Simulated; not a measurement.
# How the atoms of ZrN vibrate

ZrN, hexagonal, space group P6₃/mmc (No. 194), a = 3.163 Å and c = 5.440 Å. The arrows show how the atoms move in one of the vibrations at the zone centre; half a period later all arrows turn round. Modes computed with PBEsol by linear response (a plane-wave cutoff of 420 eV and 18 × 18 × 10 k-points), at the computed lattice constants.

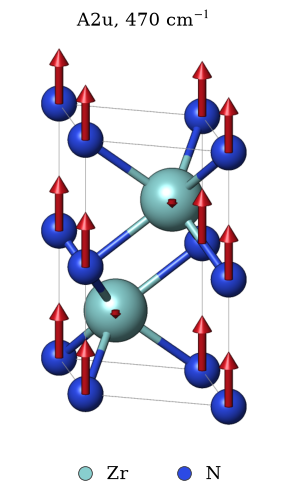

The A2u mode at 470 cm⁻¹: N has 87 % of the kinetic energy.

This is not the usual form of ZrN, which has the space group Fm3̄m.

Measured cost: 1.7 min on 4 threads of Arm Neoverse V1, shared host (DFPT phonons, PBEsol, ZrN, 4 atoms, k-mesh 18×18×10, cutoff 420 eV).
